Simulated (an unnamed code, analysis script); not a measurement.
# Holding the magnetic moment of NaFeAs

NaFeAs in the tetragonal space group P4/nmm, a = 3.877 Å and c = 7.322 Å. The total spin moment was held at a series of values (the cell holds 6 atoms), computed with PBEsol in the unnamed code (a plane-wave cutoff of 420 eV and 10 × 10 × 6 k-points). The second plot shows the slope dE/dM, which is the magnetic field needed to hold each moment (1 meV/μB is 17.3 T). Energies count from the state without a moment.

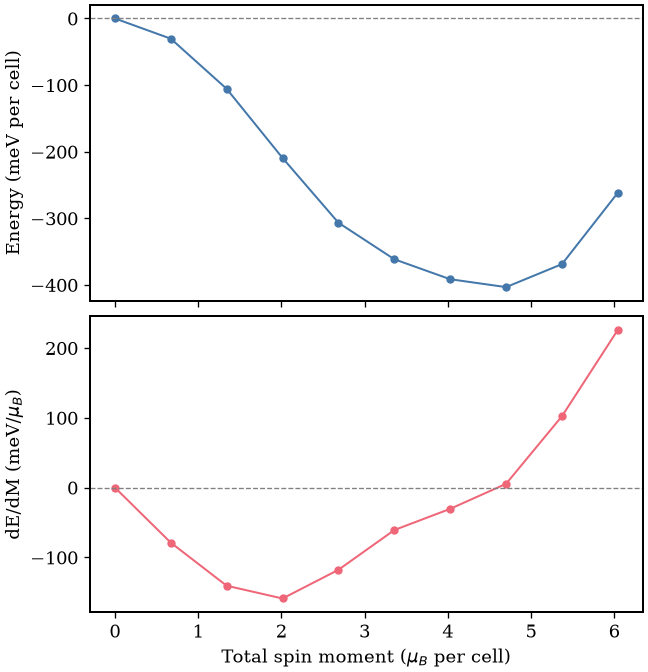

The energy falls as soon as a moment forms, so the state without spin is unstable, as by Stoner's criterion. A run with a free moment settles at 4.65 μB per cell, where the slope vanishes. The lowest point of the curve is 403 meV below the state without spin. Holding 6.04 μB would take about 3900 T. Only uniform moments are compared here, while the real crystal is an antiferromagnet below about 40 K (arXiv:0810.3214). The cell is a computed one from the Materials Project, not a measured one.

Wall times in the study that this comes from, which may hold more runs than are used here (unnamed code, NaFeAs, 6 atoms, k-mesh 10×10×6, cutoff 420 eV), on shared hosts:

| run | level | hardware | runs | wall time |
| --- | --- | --- | --- | --- |
| SCF, from a saved state | PBEsol, spin-polarised | 2 threads of Arm Neoverse V2 | 1 | 14 s |
| SCF | PBEsol | 1 thread of Arm Neoverse V2 | 2 | 23 to 24 s each |
| SCF | PBEsol, spin-polarised | 1 thread of Arm Neoverse V2 | 13 | 51 to 87 s each |

Each time is that of one step. Some steps read the files of earlier runs, which need not all be listed here.
